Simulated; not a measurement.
# SiH₃O (doublet): from Hartree-Fock to the top rungs at a displaced geometry (v1), cc-pVDZ

How much of the correlation energy of SiH₃O (doublet) does each wave-function method recover here?

Program: an electronic-structure code, Gaussian basis. Level of theory: cc-pVDZ, core rule «outside noble gas», up to 6 orbitals frozen. These are calculated values, not measurements.

The runs, in order: UHF; CCSD(T) on ROHF; CCSD(T) on UHF; BCCD(T) on ROHF; CISD; CCSDT(Q) on ROHF; CCSDT(Q) on UHF.

26 further runs of the same task are left out: 1 for a known fault of the program, 8 that didn't finish, 17 set aside as unsound or not needed.

**1. What is computed**

The geometry is a PBE0/def2-TZVP stationary point (not a proven minimum) with its atoms shifted at random (size 0.040 Å).

5 atoms, charge 0, spin multiplicity 2.

Atoms are counted from 1 here; the program's logs count them from 0.

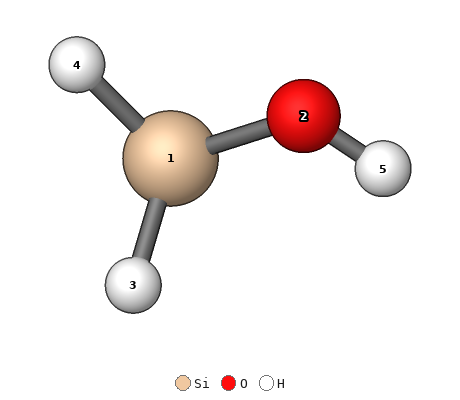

The geometry (silicon light orange, oxygen red, hydrogen white); atoms are numbered from 1 in the order of the file.

In the tables R marks a restricted open-shell determinant and U an unrestricted one; energies count from the table's Hartree-Fock row.

**2. UHF**

in.yaml

```yaml
crystal:
  periodic: [false, false, false]
  atoms:
    - {symbol: Si, position_ang: [-0.084061, -0.027223, 0.586202]}
    - {symbol: O, position_ang: [0.090220, 0.088562, -1.062721]}
    - {symbol: H, position_ang: [0.692186, -1.179873, 1.061681]}
    - {symbol: H, position_ang: [0.432893, 1.203992, 1.127999]}
    - {symbol: H, position_ang: [-0.214871, -0.671347, -1.654814]}
basis:
  gaussian: {orbitals: cc-pVDZ}
magnetization: {spin_polarized: true, initial_magnetization: 1}
hamiltonian: {xc: hf}
output: {orbitals: {seedname: orbitals}}
```

Command:

```console
dft run in.yaml --threads 1 --pin off --events-out ev --progress --plain --max-ram 2393MiB
```

What it wrote:

```text
Functional definition: HF
  name "HF"
  cite "Fock, Z. Phys. 61, 126 (1930) doi:10.1007/BF01340294"
  parent pbe
  exchange = exact_x
  correlation = 0
440 factors; integrals over basis functions are off by at most 9.8e-4 eV
mean field evaluation 1: about -9944.2582 eV, gradient 2.2e1 eV
mean field evaluation 2: about -9944.2924 eV, gradient 2.2e1 eV
mean field evaluation 4: about -9946.4082 eV, gradient 2.0e0 eV
mean field evaluation 8: about -9946.4620 eV, gradient 2.3e-1 eV
mean field -9946.46340133 eV, -365.5257880440 hartree, gradient 1.9e-5 eV, S^2 0.753455; 0 other end points of the search recorded, 0 dependent functions left out
reference -9946.46340133 eV, -365.5257880440 hartree; 13, 12 occupied and 34, 35 virtual orbitals, 440 factors
Total energy: -9946.46340133 eV, -365.5257880440 hartree
```

Wall time 0.36 s (1 thread of Arm Neoverse V1, shared host).

From the report: ⟨S²⟩ of the determinant 0.753 (pure doublet: 0.75).

**3. CCSD(T) on ROHF**

Changes to in.yaml since step 2:

```diff
@@ -10,4 +10,3 @@
   gaussian: {orbitals: cc-pVDZ}
-magnetization: {spin_polarized: true, initial_magnetization: 1}
-hamiltonian: {xc: hf}
-output: {orbitals: {seedname: orbitals}}
+magnetization: {spin_polarized: false, initial_magnetization: 1}
+correlation: {method: ccsd_t, electrons: outside_noble_gas}
```

Launched as before.

What it wrote, shortened:

```text
Functional definition: HF
  name "HF"
  cite "Fock, Z. Phys. 61, 126 (1930) doi:10.1007/BF01340294"
  parent pbe
[...]
440 factors; integrals over basis functions are off by at most 9.8e-4 eV
[...]
mean field -9946.42702932 eV, -365.5244513973 hartree, gradient 1.9e-6 eV, S^2 0.750000; 0 other end points of the search recorded, 0 dependent functions left out
6 core orbitals not correlated: weight in the atoms' cores, before any rotation towards them, 1.000 or more for the frozen orbitals, at most 0.000 for the correlated occupied ones
reference -9946.42702932 eV, -365.5244513973 hartree; 7, 6 occupied and 34, 35 virtual orbitals, 440 factors
second order -7.54654740 eV of doubles, -0.02333905 eV of singles
cycle   1  -7.90772390 eV  change   -3.4e-1 eV  update   7.2e-2
[...]
cycle  11  -8.21669609 eV  change   -1.0e-5 eV  update   8.5e-6
perturbative correction -0.17109654 eV, -0.0062876819 hartree
Total energy: -9954.81482196 eV, -365.8326970911 hartree
```

It took 1.7 s on 1 thread of Arm Neoverse V1, shared host.

From the report: correlation -8.3878 eV; T1 0.018; largest double amplitude 0.03.

**4. CCSD(T) on UHF**

Changes to in.yaml since step 3:

```diff
@@ -10,3 +10,3 @@
   gaussian: {orbitals: cc-pVDZ}
-magnetization: {spin_polarized: false, initial_magnetization: 1}
+magnetization: {spin_polarized: true, initial_magnetization: 1}
 correlation: {method: ccsd_t, electrons: outside_noble_gas}
```

Launched as before.

What it wrote, shortened:

```text
Functional definition: HF
  name "HF"
  cite "Fock, Z. Phys. 61, 126 (1930) doi:10.1007/BF01340294"
  parent pbe
[...]
440 factors; integrals over basis functions are off by at most 9.8e-4 eV
[...]
mean field -9946.46340133 eV, -365.5257880440 hartree, gradient 2.1e-6 eV, S^2 0.753455; 0 other end points of the search recorded, 0 dependent functions left out
6 core orbitals not correlated: weight in the atoms' cores, before any rotation towards them, 1.000 or more for the frozen orbitals, at most 0.000 for the correlated occupied ones
reference -9946.46340133 eV, -365.5257880440 hartree; 7, 6 occupied and 34, 35 virtual orbitals, 440 factors
second order -7.53881923 eV of doubles, -0.00000000 eV of singles
cycle   1  -7.87555535 eV  change   -3.4e-1 eV  update   7.2e-2
[...]
cycle  11  -8.18101588 eV  change   -9.8e-6 eV  update   7.9e-6
perturbative correction -0.17061221 eV, -0.0062698830 hartree
Total energy: -9954.81502942 eV, -365.8327047152 hartree
```

It took 1.6 s on 1 thread of Arm Neoverse V1, shared host.

From the report: ⟨S²⟩ of the determinant 0.753 (pure doublet: 0.75); correlation -8.3516 eV; T1 0.016; largest double amplitude 0.02.

**5. BCCD(T) on ROHF**

Changes to in.yaml since step 4:

```diff
@@ -10,3 +10,3 @@
   gaussian: {orbitals: cc-pVDZ}
-magnetization: {spin_polarized: true, initial_magnetization: 1}
-correlation: {method: ccsd_t, electrons: outside_noble_gas}
+magnetization: {spin_polarized: false, initial_magnetization: 1}
+correlation: {method: bccd_t, electrons: outside_noble_gas}
```

Launched as before.

What it wrote, shortened:

```text
Functional definition: HF
  name "HF"
  cite "Fock, Z. Phys. 61, 126 (1930) doi:10.1007/BF01340294"
  parent pbe
[...]
440 factors; integrals over basis functions are off by at most 9.8e-4 eV
[...]
mean field -9946.42702932 eV, -365.5244513973 hartree, gradient 1.9e-6 eV, S^2 0.750000; 0 other end points of the search recorded, 0 dependent functions left out
6 core orbitals not correlated: weight in the atoms' cores, before any rotation towards them, 1.000 or more for the frozen orbitals, at most 0.000 for the correlated occupied ones
reference -9946.42702932 eV, -365.5244513973 hartree; 7, 6 occupied and 34, 35 virtual orbitals, 440 factors
second order -7.54654740 eV of doubles, -0.02333905 eV of singles
cycle   1  -7.92024418 eV  change   -3.5e-1 eV  update   7.2e-2
[...]
cycle  11  -8.20153687 eV  change   -8.2e-6 eV  update   9.1e-6
perturbative correction -0.18782630 eV, -0.0069024891 hartree
Total energy: -9954.81639249 eV, -365.8327548073 hartree
```

Run time: 2 s. Hardware: 1 thread of Arm Neoverse V1, shared host.

From the report: correlation -8.3894 eV; largest double amplitude 0.02.

**6. CISD**

Changes to in.yaml since step 5:

```diff
@@ -11,2 +11,2 @@
 magnetization: {spin_polarized: false, initial_magnetization: 1}
-correlation: {method: bccd_t, electrons: outside_noble_gas}
+correlation: {active_space: {ras: {orbitals: [6, 1, 34], electrons: 13, max_holes: 2, max_particles: 2}, fixed_orbitals: true}}
```

Launched as before.

What it wrote:

```text
Functional definition: HF
  name "HF"
  cite "Fock, Z. Phys. 61, 126 (1930) doi:10.1007/BF01340294"
  parent pbe
  exchange = exact_x
  correlation = 0
440 factors; integrals over basis functions are off by at most 9.8e-4 eV
mean field evaluation 1: about -9944.2286 eV, gradient 3.0e1 eV
mean field evaluation 2: about -9944.2621 eV, gradient 3.0e1 eV
mean field evaluation 4: about -9946.3858 eV, gradient 2.5e0 eV
mean field evaluation 8: about -9946.4269 eV, gradient 1.1e-1 eV
mean field -9946.42702932 eV, -365.5244513973 hartree, gradient 1.9e-6 eV, S^2 0.750000; 0 other end points of the search recorded, 0 dependent functions left out
reference -9946.42702932 eV, -365.5244513973 hartree; 13, 12 occupied and 34, 35 virtual orbitals, 440 factors
state -9954.01930991 eV, -365.8034625626 hartree
Total energy: -9954.01930991 eV, -365.8034625626 hartree
```

Run time: 4.6 s. Hardware: 1 thread of Arm Neoverse V1, shared host.

From the report: 108,671 determinants.

**7. CCSDT(Q) on ROHF**

Changes to in.yaml since step 6:

```diff
@@ -11,2 +11,2 @@
 magnetization: {spin_polarized: false, initial_magnetization: 1}
-correlation: {active_space: {ras: {orbitals: [6, 1, 34], electrons: 13, max_holes: 2, max_particles: 2}, fixed_orbitals: true}}
+correlation: {method: ccsdt_q, electrons: outside_noble_gas}
```

Same command.

What it wrote, shortened:

```text
Functional definition: HF
  name "HF"
  cite "Fock, Z. Phys. 61, 126 (1930) doi:10.1007/BF01340294"
  parent pbe
[...]
864 factors; integrals over basis functions are off by at most 1.6e-7 eV
[...]
mean field -9946.42713529 eV, -365.5244552914 hartree, gradient 1.9e-6 eV, S^2 0.750000; 0 other end points of the search recorded, 0 dependent functions left out
6 core orbitals not correlated: weight in the atoms' cores, before any rotation towards them, 1.000 or more for the frozen orbitals, at most 0.000 for the correlated occupied ones
reference -9946.42713529 eV, -365.5244552914 hartree; 7, 6 occupied and 34, 35 virtual orbitals, 864 factors
second order -7.54658204 eV of doubles, -0.02333916 eV of singles
cycle   1  -7.90771731 eV  change   -3.4e-1 eV  update   8.0e-2
[...]
cycle  16  -8.40537055 eV  change   -6.9e-8 eV  update   1.2e-6
perturbative correction -0.01816796 eV, -0.0006676604 hartree
Total energy: -9954.85067380 eV, -365.8340146221 hartree
```

Run time: 1.7 min. Hardware: 1 thread of Arm Neoverse V1, shared host; peak memory 0.74 GiB.

From the report: correlation -8.4235 eV; T1 0.019; largest double amplitude 0.03.

**8. CCSDT(Q) on UHF**

Changes to in.yaml since step 7:

```diff
@@ -10,3 +10,3 @@
   gaussian: {orbitals: cc-pVDZ}
-magnetization: {spin_polarized: false, initial_magnetization: 1}
+magnetization: {spin_polarized: true, initial_magnetization: 1}
 correlation: {method: ccsdt_q, electrons: outside_noble_gas}
```

Same command.

What it wrote, shortened:

```text
Functional definition: HF
  name "HF"
  cite "Fock, Z. Phys. 61, 126 (1930) doi:10.1007/BF01340294"
  parent pbe
[...]
864 factors; integrals over basis functions are off by at most 1.6e-7 eV
[...]
mean field -9946.46350747 eV, -365.5257919444 hartree, gradient 1.8e-6 eV, S^2 0.753455; 0 other end points of the search recorded, 0 dependent functions left out
6 core orbitals not correlated: weight in the atoms' cores, before any rotation towards them, 1.000 or more for the frozen orbitals, at most 0.000 for the correlated occupied ones
reference -9946.46350747 eV, -365.5257919444 hartree; 7, 6 occupied and 34, 35 virtual orbitals, 864 factors
second order -7.53885379 eV of doubles, -0.00000000 eV of singles
cycle   1  -7.87554873 eV  change   -3.4e-1 eV  update   7.9e-2
[...]
cycle  16  -8.36920414 eV  change   -1.8e-7 eV  update   1.2e-6
perturbative correction -0.01966823 eV, -0.0007227939 hartree
Total energy: -9954.85237984 eV, -365.8340773178 hartree
```

Wall time 88 s (1 thread of Arm Neoverse V1, shared host); peak memory 0.6 GiB.

From the report: ⟨S²⟩ of the determinant 0.753 (pure doublet: 0.75); correlation -8.3889 eV; T1 0.016; largest double amplitude 0.02.

**9. All levels against the top one**

The yardstick is UCCSDT(Q), where the cluster series has nearly closed. Rows without a time come out of other runs: HF, MP2 and CCSD of CCSD(T), CCSDT of CCSDT(Q).

Differences are taken before rounding.

```
   method  energy from the lowest RHF (kJ/mol)  from UCCSDT(Q) (kJ/mol)     time
      RHF                                  0.0                   +812.9         
      UHF                                 -3.5                   +809.4         
     RMP2                               -730.4                    +82.5         
     UMP2                               -730.9                    +82.0         
     CISD                               -732.5                    +80.4    4.6 s
    RCCSD                               -792.8                    +20.1         
    UCCSD                               -792.9                    +20.1         
 RCCSD(T)                               -809.3                     +3.6    1.7 s
 UCCSD(T)                               -809.3                     +3.6    1.6 s
  BCCD(T)                               -809.5                     +3.5      2 s
   RCCSDT                               -811.0                     +1.9         
   UCCSDT                               -811.0                     +1.9         
RCCSDT(Q)                               -812.8                     +0.2  1.7 min
UCCSDT(Q)                               -812.9                        0     88 s
```

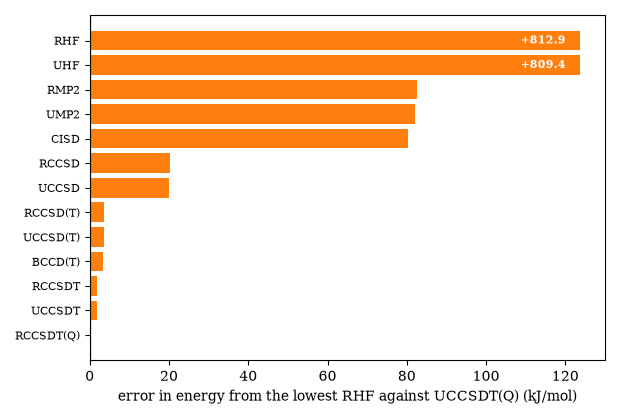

Error of each method against UCCSDT(Q). Bars with a number in them are cut short.

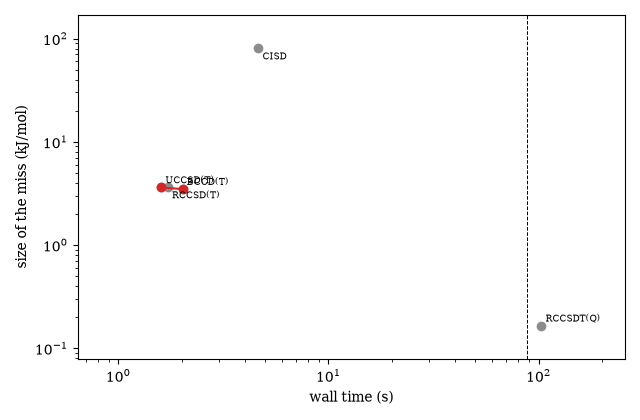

Accuracy for the time spent; red marks the levels that beat every quicker one drawn (of those quicker than the yardstick), and the dashed line is the time of UCCSDT(Q). Times are from a shared host.

**10. Results**

| quantity | value |
| --- | --- |
| UCCSDT(Q) below the RHF energy | -8.4254 eV |
| RMP2 from UCCSDT(Q) | +82.5 kJ/mol |
| UMP2 from UCCSDT(Q) | +82.0 kJ/mol |
| RCCSD from UCCSDT(Q) | +20.1 kJ/mol |
| RCCSD(T) from UCCSDT(Q) | +3.6 kJ/mol |
| UCCSD(T) from UCCSDT(Q) | +3.6 kJ/mol |
| RCCSDT(Q) from UCCSDT(Q) | +0.2 kJ/mol |
| levels within 1 kcal/mol (43 meV) | RCCSD(T), UCCSD(T), BCCD(T), RCCSDT, UCCSDT, RCCSDT(Q) |
| T1 diagnostic | 0.018 |

In words: RCCSD(T) lands +3.6 kJ/mol from the yardstick (0.4 % of the correlation energy). These misses are within one basis, not against nature; the frozen cores of restricted and unrestricted runs differ, which can shift their rows.

For cost: BCCD(T) gets within 3.5 kJ/mol in 2 s, where UCCSDT(Q) took 88 s; the quickest level in the cost chart, UCCSD(T), takes 1.6 s and misses by 3.6 kJ/mol.
